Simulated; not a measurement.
# The band structure of VPt₃ by spin

VPt₃ in the cubic space group Pm3̄m, a = 3.870 Å. Computed with LDA (a plane-wave cutoff of 420 eV and 10 × 10 × 10 k-points). The cell of 4 atoms carries a moment of 1.23 μB. Zero is the Fermi level, the same for both spins.

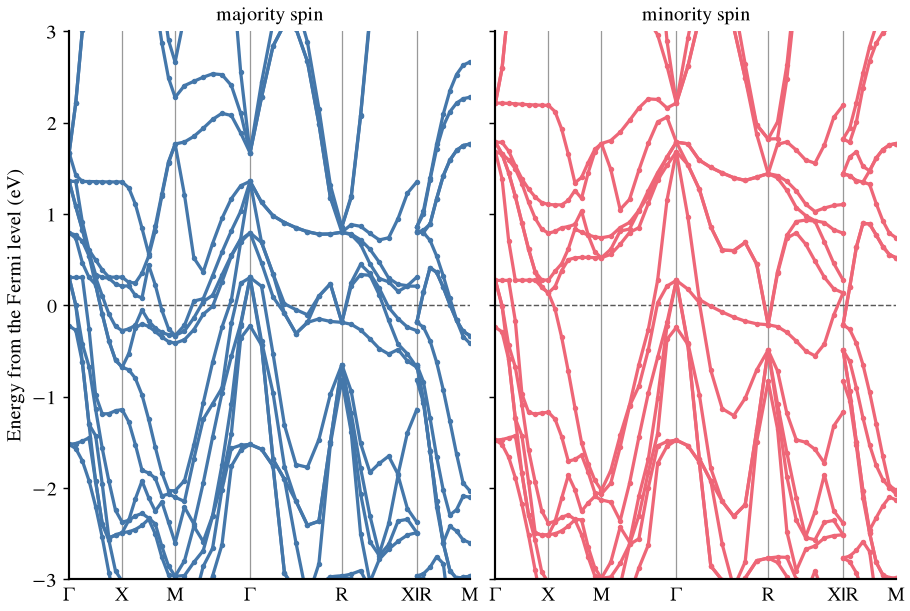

Seven majority bands cross the Fermi level. Six minority bands cross the Fermi level. The bands are those of this one magnetic state; whether another order of the moments lies lower isn't tested here. No spin–orbit coupling is included, which for Pt changes the bands noticeably.

Run time: 11 s on 4 threads of Intel Xeon Platinum 8559C (Emerald Rapids), shared host (SCF, states at listed k-points, bands and DOS, LDA, spin-polarised, VPt3, 4 atoms, k-mesh 10×10×10, cutoff 420 eV, dense mesh 12×12×12).
